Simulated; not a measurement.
# Redistribution: CBrClF2 + C4H10 → CHBrF2 + C4H9Cl

Species: CBrClF2 `FC(F)(Cl)Br`, singlet; C4H10 (isobutane) `CC(C)C`, singlet; CHBrF2 (bromodifluoromethane) `FC(F)Br`, singlet; C4H9Cl (1-chloro-2-methylpropane) `CC(C)CCl`, singlet. The partners trade Cl for H; both sit on C, so the bond types are kept.

Shapes, held fixed at every level: PBE0-D4/def2-TZVP. Flexible molecules stand in one conformer, not always the lowest. Programs: an electronic-structure code. The zero-point and thermal change to 298 K, harmonic and unscaled (PBE0-D4/def2-TZVP), is +5.0 kJ/mol.

**What was measured.** Tabulated heats of formation (Active Thermochemical Tables, CRC Handbook of Chemistry and Physics): CBrClF2 -442.2 (ATcT); C4H10 -135.4 (ATcT); CHBrF2 -424.2 (ATcT); C4H9Cl -159.3 (CRC) kJ/mol, which give ΔH(298 K) = -6.0 kJ/mol.

| level | kind | ΔH (kJ/mol) | computed − measured | core time (all species) |
| --- | --- | --- | --- | --- |
| PBE-D4/def2-TZVPP | GGA | -9.9 | -4.0 | 33 s |
| BHLYP-D4/def2-TZVPP | global hybrid | -21.1 | -15.2 | 40 s |
| PBE0-D4/def2-TZVPP | global hybrid | -14.8 | -8.8 | 36 s |
| B2PLYP/def2-TZVPP | double hybrid | -17.0 | -11.0 | 68 s |
| MP2/def2-SVP | perturbation theory | -6.4 | -0.4 | – |
| MP2/def2-TZVPP | perturbation theory | -16.9 | -10.9 | – |
| CCSD(T)/def2-SVP | coupled cluster or CI | -8.6 | -2.6 | 54 s |
| CCSD(T)/def2-TZVPP | coupled cluster or CI | -18.5 | -12.5 | 22 min |

Nearest: MP2/def2-SVP (-0.4); farthest: BHLYP-D4/def2-TZVPP (-15.2). 4 of 8 levels lie within 10 kJ/mol. The heats of C4H9Cl come from older tables and can be uncertain by 10 kJ/mol or more. Relativity is left out for Br unless named. Correlated rows may include outer-core shells of Br, which these sets cover unevenly. Core time is wall time times threads, on shared x86 and Arm servers, and rough.

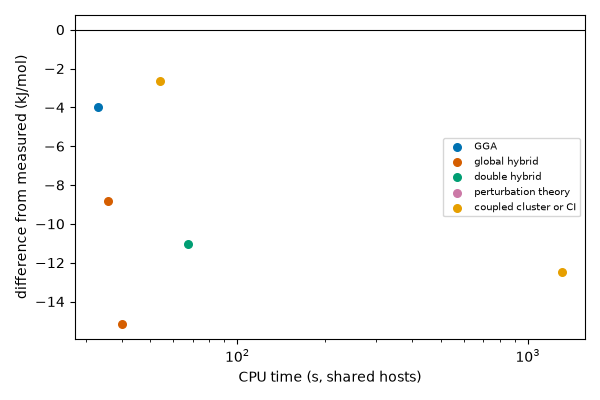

Difference from the measured value against processor time, one point a level.

Run times: 28 timed runs behind this (inputs of 5 to 14 atoms) needed 1.1 s to 5 min of wall time each (median 3.9 s), on 2 to 4 threads of various Arm Neoverse and Intel Xeon processors (where recorded). For example: PBE-D4/def2-TZVPP single point (4 runs), 1.1 to 4.5 s each; BHLYP-D4/def2-TZVPP single point (4 runs), 1.3 to 5.5 s each; CCSD(T)/def2-SVP single point (4 runs), 1.4 to 8.5 s each; PBE0-D4/def2-TZVP vibrational analysis (4 runs), 22 s to 5 min each. The times give a sense of scale, and aren't a controlled comparison. Some hosts were shared, so the times are rough. The program was a development build.
